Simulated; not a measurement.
# MnGa2S4: paramagnetic NMR shifts

Wanted: contact shifts and dipolar anisotropies of 71Ga and 33S in paramagnetic MnGa2S4 at 298 K.

Calculated with an electronic-structure code; DFT, PBEsol+U, plane-wave PAW, default files (PAW set soft_2), collinear spin, scalar-relativistic.

### 1. Set-up

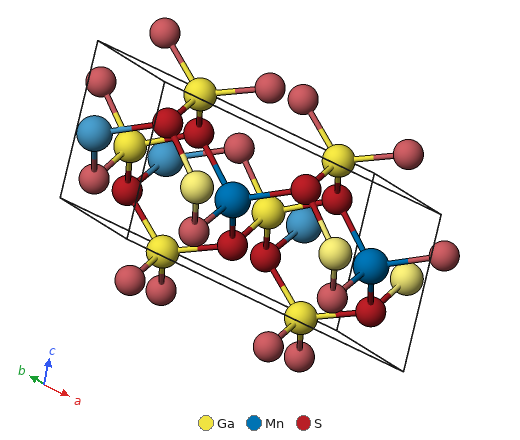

The starting structure, seen slightly off an axis (gallium yellow, manganese blue, sulfur red). Some periodic images of atoms are drawn too.

The cell is a computed entry of the Materials Project; it need not be the form that is stable at ambient conditions. The run's cell holds 14 atoms, a multiple of the primitive cell, so that one ion can be reversed against another. The atoms were relaxed beforehand at this level of theory at fixed cell, with all moments parallel.

### 2. All moments parallel

With all Mn moments parallel, the spin density at each nucleus is that of the fully magnetised paramagnet. A Hubbard U holds the open shell closer to the ion than the plain functional does, which changes how much spin reaches the ligands.

input.yaml reads:

```yaml
crystal:
  lattice:
    - [10.90541098, 0.0, 0.0]
    - [0.0, 5.45270549, 0.0]
    - [-2.72635275, -2.72635275, 5.14362789]
  atoms:
    - { symbol: Ga, position: [0.2499999976, 0.4999999971, -8.6e-09] }
    - { symbol: Ga, position: [0.7499999976, 0.4999999971, -8.6e-09] }
    - { symbol: Ga, position: [0.1250000009, 0.7500000002, 0.5000000032] }
    - { symbol: Ga, position: [0.6250000009, 0.7500000002, 0.5000000032] }
    - { symbol: Mn, position: [0.375000002, 0.2500000005, 0.5000000072], spin: 5.0 }
    - { symbol: Mn, position: [0.875000002, 0.2500000005, 0.5000000072], spin: 5.0 }
    - { symbol: S, position: [0.1761273541, 0.8567007355, 0.2333886906] }
    - { symbol: S, position: [0.6761273541, 0.8567007355, 0.2333886906] }
    - { symbol: S, position: [0.3116560305, 0.6477452931, 0.7666113112] }
    - { symbol: S, position: [0.8116560305, 0.6477452931, 0.7666113112] }
    - { symbol: S, position: [0.0716496261, 0.1188660184, 0.7666113116] }
    - { symbol: S, position: [0.5716496261, 0.1188660184, 0.7666113116] }
    - { symbol: S, position: [0.4405669888, 0.3766879552, 0.2333886848] }
    - { symbol: S, position: [0.9405669888, 0.3766879552, 0.2333886848] }
magnetization:
  spin_polarized: true
kpoints:
  mp_grid: { grid: [2, 4, 4] }
scf:
  lower_state_search: "off"
  occupations: { method: fermi_dirac, width: 0.02 }
hamiltonian:
  xc: pbesol
  hubbard: [{ species: Mn, l: d, u_eff: 3.9 }]
output:
  efg:
    contact_densities: true
    quadrupole_moments_barn: { Ga: 0.107, Mn: 0.33, S: -0.0694 }
  forces: false
  write_density: true
  write_potential: true
  elf: true
  volumetric_format: npy
```

Run with:

```
$ dft run input.yaml --threads 4 --pin off --max-ram 8192MiB --backend cpu --events-out ev --progress --plain --runs-dir out
```

Numbers of over 12 decimals in the logs are rounded to 6 here.

Output:

```text
[a pick of lines, long numbers rounded; other set-up, energy and force rows are left out]
Functional definition: PBEsol
Crystal: 14 atoms, lattice volume = 305.861 Å³
Basis set: ecut = 420 eV, 5985 PW (Γ)
Symmetry: 2 space group operations
Magnetic group: BNS 82.39 (UNI 699), of the structure as read, at distance tolerance 6.7e-5 Å
k-points: 20 of 32 (time reversal used)
Functional: x = pbesol(κ = 0.804, μ = 0.123457), c = pbesol(β = 0.046)
SCF iter   1: F=—  HF=-29798.473109 eV  |F-HF|=—  |Δ(HF+E_count)|=         —  Δρ=2.13e-2 (↑2.11e-2 ↓2.13e-2)  dr2=6.93e0  dr2_m=3.32e-2  M=10.000 μB ∫|m|=10.044 μB  β_m=0.30  ethr=3.10e-3  ⟨swp⟩=6.0  Hψ=12261  notcnv=0  defer=13
preconditioner: auto → Resta (q_TF=auto, 2.366 Å⁻¹)  ε∞=4.5  [insulator: Δε(μ)=2.173 eV  Ē_g=12.096 eV  σ=0.020 eV  W_gap=1.00  n_scr=68 (ndim 8)  ℏωp=22.7 eV  f_vac=0.000  D(μ)=0.00/eV (n_scr^D=0)  ε∞_Penn≈4.5]
SCF iter   2: F=—  HF=-29797.240333 eV  |F-HF|=—  |Δ(HF+E_count)|=    1.23e0  Δρ=1.44e-2 (↑1.24e-2 ↓1.44e-2)  dr2=2.54e0  dr2_m=2.09e-2  M=10.000 μB ∫|m|=10.081 μB  β_m=0.30  ethr=3.10e-3  ⟨swp⟩=3.1  Hψ=6102  notcnv=0  defer=403
SCF iter   3: F=—  HF=-29796.916480 eV  |F-HF|=—  |Δ(HF+E_count)|=   3.24e-1  Δρ=1.04e-2 (↑9.03e-3 ↓1.04e-2)  dr2=1.18e0  dr2_m=1.81e-2  M=10.000 μB ∫|m|=10.103 μB  β_m=0.62  ethr=1.95e-3  ⟨swp⟩=2.3  Hψ=3708  notcnv=0  defer=403
SCF iter   4: F=—  HF=-29796.739478 eV  |F-HF|=—  |Δ(HF+E_count)|=   1.77e-1  Δρ=2.16e-3 (↑2.05e-3 ↓2.16e-3)  dr2=5.25e-2  dr2_m=3.68e-4  M=10.000 μB ∫|m|=10.144 μB  β_m=0.61  ethr=9.06e-4  ⟨swp⟩=2.9  Hψ=5256  notcnv=0  defer=403
SCF iter   5: F=—  HF=-29796.738605 eV  |F-HF|=—  |Δ(HF+E_count)|=   8.73e-4  Δρ=1.09e-3 (↑1.09e-3 ↓8.17e-4)  dr2=1.01e-2  dr2_m=2.63e-4  M=10.000 μB ∫|m|=10.158 μB  β_m=0.69  ethr=4.04e-5  ⟨swp⟩=3.0  Hψ=6943  notcnv=0  defer=401
SCF iter   6: F=—  HF=-29796.741651 eV  |F-HF|=—  |Δ(HF+E_count)|=   3.05e-3  Δρ=2.35e-4 (↑2.32e-4 ↓2.35e-4)  dr2=8.61e-4  dr2_m=2.77e-6  M=10.000 μB ∫|m|=10.161 μB  β_m=0.82  ethr=7.80e-6  ⟨swp⟩=2.2  Hψ=5277  notcnv=0  defer=401
SCF iter   7: F=—  HF=-29796.742579 eV  |F-HF|=—  |Δ(HF+E_count)|=   9.29e-4  Δρ=1.33e-4 (↑1.33e-4 ↓8.14e-5)  dr2=1.36e-4  dr2_m=3.95e-6  M=10.000 μB ∫|m|=10.162 μB  β_m=0.80  ethr=6.63e-7  ⟨swp⟩=2.0  Hψ=5485  notcnv=0  defer=401
SCF iter   8: F=—  HF=-29796.742617 eV  |F-HF|=—  |Δ(HF+E_count)|=   3.80e-5  Δρ=6.85e-5 (↑6.85e-5 ↓5.70e-5)  dr2=3.34e-5  dr2_m=6.57e-7  M=10.000 μB ∫|m|=10.163 μB  β_m=0.77  ethr=1.04e-7  ⟨swp⟩=2.0  Hψ=5731  notcnv=0  defer=401
SCF iter   9: F=—  HF=-29796.742761 eV  |F-HF|=—  |Δ(HF+E_count)|=   1.44e-4  Δρ=2.27e-5 (↑2.27e-5 ↓1.66e-5)  dr2=3.63e-6  dr2_m=7.70e-8  M=10.000 μB ∫|m|=10.163 μB  β_m=0.85  ethr=2.57e-8  ⟨swp⟩=2.0  Hψ=5365  notcnv=0  defer=401
SCF iter  10: F=—  HF=-29796.742764 eV  |F-HF|=—  |Δ(HF+E_count)|=   3.02e-6  Δρ=4.24e-6 (↑4.24e-6 ↓3.41e-6)  dr2=1.80e-7  dr2_m=1.53e-9  M=10.000 μB ∫|m|=10.163 μB  β_m=0.93  ethr=2.80e-9  ⟨swp⟩=2.0  Hψ=5353  notcnv=0  defer=401
SCF iter  11: F=-29796.742765 eV  HF=-29796.742765 eV  |F-HF|=9.40e-9  |Δ(HF+E_count)|=   2.03e-7  Δρ=7.01e-7 (↑6.97e-7 ↓7.01e-7)  dr2=8.07e-9  dr2_m=9.49e-12  M=10.000 μB ∫|m|=10.163 μB  ethr=7.69e-11  ⟨swp⟩=10.2  Hψ=12174  notcnv=0
SCF 1 converged in 11 iterations: F = -29796.742765 eV  dr2 = 8.07e-9
SCF converged after 11 iterations
Magnetization: 10.0000 μB (70.0000 up, 60.0000 down)
Absolute magnetization: 10.1595 μB (∫|ρ↑−ρ↓|, with the PAW one-centre terms)
Per-site moments (μB) at R_I (Å): [(0.012191, 0.943614), (0.012191, 0.943614), (0.013175, 0.944530), (0.013175, 0.944530), (4.310325, 1.007842), (4.310325, 1.007842), (0.011653, 0.943614), (0.011653, 0.943614), (0.011653, 0.943614), (0.011653, 0.943614), (0.011653, 0.943614), (0.011653, 0.943614), (0.011653, 0.943614), (0.011653, 0.943614)]
Free energy (F): -29796.742765 eV
Fermi energy:    6.462940 eV
--- PAW observables at the nuclei: V_zz in 10²¹ V/m², potentials from the cell's mean, atoms counted from 1 ---
  atom   1  Ga V_zz =    +0.594904   η = 0.0000   by run symmetry: allowed   C_q = +1.5392 MHz
            electrostatic potential = -4128.327890 V   contact ρ = 187038.960921 e/Å³   contact ρ_s (e/Å³): all electrons +1.019444, valence +1.009294
  atom   2  Ga V_zz =    +0.594904   η = 0.0000   by run symmetry: allowed   C_q = +1.5392 MHz
            electrostatic potential = -4128.327890 V   contact ρ = 187038.960921 e/Å³   contact ρ_s (e/Å³): all electrons +1.019444, valence +1.009294
  atom   3  Ga V_zz =    -0.432315   η = 0.0000   by run symmetry: allowed   C_q = -1.1185 MHz
            electrostatic potential = -4128.307907 V   contact ρ = 187039.014341 e/Å³   contact ρ_s (e/Å³): all electrons +1.057267, valence +1.046645
  atom   4  Ga V_zz =    -0.432315   η = 0.0000   by run symmetry: allowed   C_q = -1.1185 MHz
            electrostatic potential = -4128.307907 V   contact ρ = 187039.014341 e/Å³   contact ρ_s (e/Å³): all electrons +1.057267, valence +1.046645
  atom   5  Mn V_zz =    +1.588370   η = 0.0000   by run symmetry: allowed   C_q = +12.6742 MHz
            electrostatic potential = -3025.038028 V   contact ρ = 87583.962976 e/Å³   contact ρ_s (e/Å³): all electrons -2.611139, valence +6.917426
  atom   6  Mn V_zz =    +1.588370   η = 0.0000   by run symmetry: allowed   C_q = +12.6742 MHz
            electrostatic potential = -3025.038028 V   contact ρ = 87583.962976 e/Å³   contact ρ_s (e/Å³): all electrons -2.611139, valence +6.917426
  atom   7  S  V_zz =    -9.568009   η = 0.7576   by run symmetry: allowed   C_q = +16.0559 MHz
            electrostatic potential = -1632.105758 V   contact ρ = 19700.614190 e/Å³   contact ρ_s (e/Å³): all electrons +0.296204, valence +0.296671
  atom   8  S  V_zz =    -9.568009   η = 0.7576   by run symmetry: allowed   C_q = +16.0559 MHz
            electrostatic potential = -1632.105758 V   contact ρ = 19700.614190 e/Å³   contact ρ_s (e/Å³): all electrons +0.296204, valence +0.296671
  atom   9  S  V_zz =    -9.568006   η = 0.7576   by run symmetry: allowed   C_q = +16.0559 MHz
            electrostatic potential = -1632.105770 V   contact ρ = 19700.614209 e/Å³   contact ρ_s (e/Å³): all electrons +0.296204, valence +0.296671
  atom  10  S  V_zz =    -9.568006   η = 0.7576   by run symmetry: allowed   C_q = +16.0559 MHz
            electrostatic potential = -1632.105770 V   contact ρ = 19700.614209 e/Å³   contact ρ_s (e/Å³): all electrons +0.296204, valence +0.296671
  atom  11  S  V_zz =    -9.567999   η = 0.7576   by run symmetry: allowed   C_q = +16.0559 MHz
            electrostatic potential = -1632.105762 V   contact ρ = 19700.614203 e/Å³   contact ρ_s (e/Å³): all electrons +0.296205, valence +0.296672
  atom  12  S  V_zz =    -9.567999   η = 0.7576   by run symmetry: allowed   C_q = +16.0559 MHz
            electrostatic potential = -1632.105762 V   contact ρ = 19700.614203 e/Å³   contact ρ_s (e/Å³): all electrons +0.296205, valence +0.296672
  atom  13  S  V_zz =    -9.567978   η = 0.7576   by run symmetry: allowed   C_q = +16.0559 MHz
            electrostatic potential = -1632.105769 V   contact ρ = 19700.614219 e/Å³   contact ρ_s (e/Å³): all electrons +0.296202, valence +0.296669
  atom  14  S  V_zz =    -9.567978   η = 0.7576   by run symmetry: allowed   C_q = +16.0559 MHz
            electrostatic potential = -1632.105769 V   contact ρ = 19700.614219 e/Å³   contact ρ_s (e/Å³): all electrons +0.296202, valence +0.296669
--- Band table (eV; the first three rows and the last of 40) ---
  k-point 0 ↑: bands = ["-75.6567", "-75.6567", "-44.5514", "-44.5514", "-44.5022", "-44.5022", "-44.5022", "-44.5022", "-9.1030", "-9.0968", "-9.0918", "-9.0866", "-9.0866", "-9.0505", "-8.9595", "-8.8987", "-8.8937", "-8.8762", "-8.8762", "-8.8702", "-8.8204", "-8.8184", "-8.8170", "-8.8098", "-8.7999", "-8.7975", "-8.7868", "-8.7843", "-7.9788", "-7.3406", "-6.7007", "-6.1574", "-6.0686", "-6.0415", "-6.0415", "-5 [...]
  k-point 1 ↑: bands = ["-75.6567", "-75.6567", "-44.5514", "-44.5514", "-44.5022", "-44.5022", "-44.5022", "-44.5022", "-9.1077", "-9.0914", "-9.0893", "-9.0893", "-9.0751", "-9.0493", "-8.9645", "-8.9473", "-8.8914", "-8.8699", "-8.8699", "-8.8686", "-8.8253", "-8.8184", "-8.8108", "-8.8097", "-8.8012", "-8.7975", "-8.7868", "-8.7839", "-7.7295", "-7.3609", "-6.5974", "-6.3391", "-6.3197", "-6.0612", "-6.0612", "-5 [...]
  k-point 2 ↑: bands = ["-75.6567", "-75.6567", "-44.5514", "-44.5514", "-44.5022", "-44.5022", "-44.5022", "-44.5022", "-9.1030", "-9.0968", "-9.0918", "-9.0918", "-9.0505", "-9.0375", "-9.0095", "-8.9595", "-8.8937", "-8.8702", "-8.8637", "-8.8637", "-8.8261", "-8.8184", "-8.8159", "-8.8098", "-8.7975", "-8.7927", "-8.7868", "-8.7867", "-7.3406", "-7.1516", "-7.0442", "-6.7007", "-6.1574", "-6.0809", "-6.0809", "-6 [...]
  k-point 19 ↓: bands = ["-70.8397", "-70.8397", "-39.8096", "-39.8096", "-39.7682", "-39.7682", "-39.7682", "-39.7682", "-9.1008", "-9.1008", "-9.0786", "-9.0786", "-9.0276", "-9.0276", "-8.9618", "-8.9618", "-8.8904", "-8.8904", "-8.8689", "-8.8689", "-8.8063", "-8.8063", "-8.8003", "-8.8003", "-8.7926", "-8.7926", "-8.7817", "-8.7817", "-7.1469", "-7.1469", "-6.5833", "-6.5833", "-6.2227", "-6.2227", "-5.9958", "- [...]
Occupation matrices written to <dir>
```

Run time: 37 s. Hardware: 4 threads of Arm Neoverse V1, shared host; peak memory 1.5 GiB; 2.4 min of CPU time.

The cell holds 10.00 μB on 2 Mn, so S = 2.50. The contact field is B = (2μ₀/3) μB ρ_s, 7.769 T for 1 e/Å³, and A_iso = γB/(2πS) sums over all ions. The valence part leaves out the polarisation of the shells that the files keep in the core (H has none; for Li and Na most or all inner electrons count as valence):

```
 site  atom  atoms in cell                     links to Mn  field (T)  valence part (T)  A_iso (MHz)
Ga(1)     1              2  4 Mn through links of 105° (4)       7.92              7.84         41.3
Ga(2)     3              2  4 Mn through links of 109° (4)       8.21              8.13         42.8
    S     7              8        bonded to 1 Mn at 2.44 Å       2.30              2.30         3.01
```

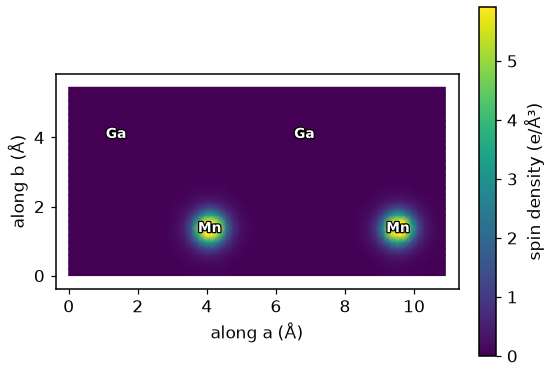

Spin density in the ab plane at fractional z = 0.500, with atoms of Ga and Mn within 0.2 Å of it.

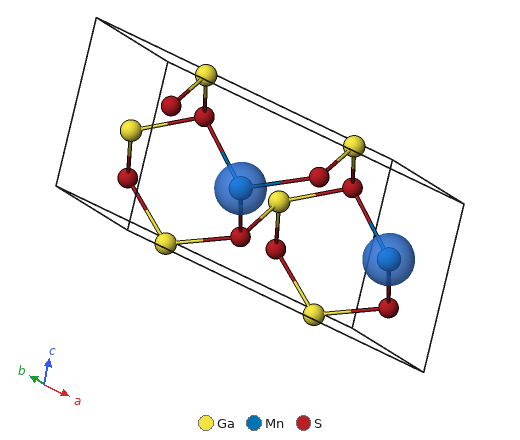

Surface of spin density = 0.46 e/Å³, which holds about 70 % of the integral of its size.

### 3. Reversing single moments

Above the ordering point the moments are not free: their couplings set the Weiss constant, which scales every shift. Reversing one ion measures these couplings, and shows at once how much of each shift that ion sends.

input.yaml, as its differences from that of step 2:

```diff
@@ -10,4 +10,4 @@
     - { symbol: Ga, position: [0.6250000009, 0.7500000002, 0.5000000032] }
-    - { symbol: Mn, position: [0.375000002, 0.2500000005, 0.5000000072], spin: 5.0 }
-    - { symbol: Mn, position: [0.875000002, 0.2500000005, 0.5000000072], spin: 5.0 }
+    - { symbol: Mn, position: [0.375000002, 0.2500000005, 0.5000000072], spin: -4.3 }
+    - { symbol: Mn, position: [0.875000002, 0.2500000005, 0.5000000072], spin: 4.3 }
     - { symbol: S, position: [0.1761273541, 0.8567007355, 0.2333886906] }
@@ -35,5 +35 @@
   forces: false
-  write_density: true
-  write_potential: true
-  elf: true
-  volumetric_format: npy
```

Output:

```text
[a pick of lines, long numbers rounded; other set-up, energy and force rows are left out]
[...]
atom   1  Ga V_zz =    +0.600643   η = 0.0050   by run symmetry: allowed   C_q = +1.5540 MHz
[...]
atom   2  Ga V_zz =    +0.600643   η = 0.0050   by run symmetry: allowed   C_q = +1.5540 MHz
[...]
atom   3  Ga V_zz =    -0.444521   η = 0.0256   by run symmetry: allowed   C_q = -1.1501 MHz
[...]
atom   4  Ga V_zz =    -0.444521   η = 0.0256   by run symmetry: allowed   C_q = -1.1501 MHz
[...]
atom   5  Mn V_zz =    +1.576311   η = 0.0015   by run symmetry: allowed   C_q = +12.5780 MHz
[...]
atom   6  Mn V_zz =    +1.576314   η = 0.0015   by run symmetry: allowed   C_q = +12.5780 MHz
[...]
atom   7  S  V_zz =    -9.576918   η = 0.7562   by run symmetry: allowed   C_q = +16.0709 MHz
[...]
atom   8  S  V_zz =    -9.576877   η = 0.7562   by run symmetry: allowed   C_q = +16.0708 MHz
[...]
atom   9  S  V_zz =    -9.580450   η = 0.7558   by run symmetry: allowed   C_q = +16.0768 MHz
[...]
atom  10  S  V_zz =    -9.580414   η = 0.7558   by run symmetry: allowed   C_q = +16.0767 MHz
[...]
atom  11  S  V_zz =    -9.570411   η = 0.7580   by run symmetry: allowed   C_q = +16.0600 MHz
[...]
atom  12  S  V_zz =    -9.570334   η = 0.7581   by run symmetry: allowed   C_q = +16.0598 MHz
[...]
atom  13  S  V_zz =    -9.562967   η = 0.7578   by run symmetry: allowed   C_q = +16.0475 MHz
[...]
atom  14  S  V_zz =    -9.563033   η = 0.7578   by run symmetry: allowed   C_q = +16.0476 MHz
[...]
Occupation matrices written to <dir>
```

Wall time 29 s (4 threads); peak memory 1.5 GiB; 1.9 min of CPU time.

The parallel state has -29796.7428 eV at zero smearing. Each flip reverses one ion with all its periodic images. It gives an energy and, by half the change of the contact field, the share of that set of ions in each shift at 298 K (ppm; atoms of one site can get unlike shares):

```
atom reversed  energy (eV)  change (meV)          Ga(1)          Ga(2)                       S
          Mn5  -29796.7497          -7.0  10900 / 30800  20900 / 22300  2190 to 9910, 8 values
```

In mean-field theory Θ = ΔE (S + 1) / (6 S k_B): Θ = -19 K. Couplings between an ion and its own images are missing, and in this cell images lie no farther than 1.2 times the shortest distance between magnetic ions, so couplings that may matter are lost and this Θ is not relied on. Θ = 0 is used for the shifts.

(Continued in part 2 of 2.)

[Logs are printed without paths, hosts, clocks, repeated set-up lines and the standing remarks that a program may print on its own settings, such as how far it seeks lower states.]

[Hosts, paths, dates, database ids (printed as entryN), source tags and the programs' standing remarks are cut or masked in the printed files.]
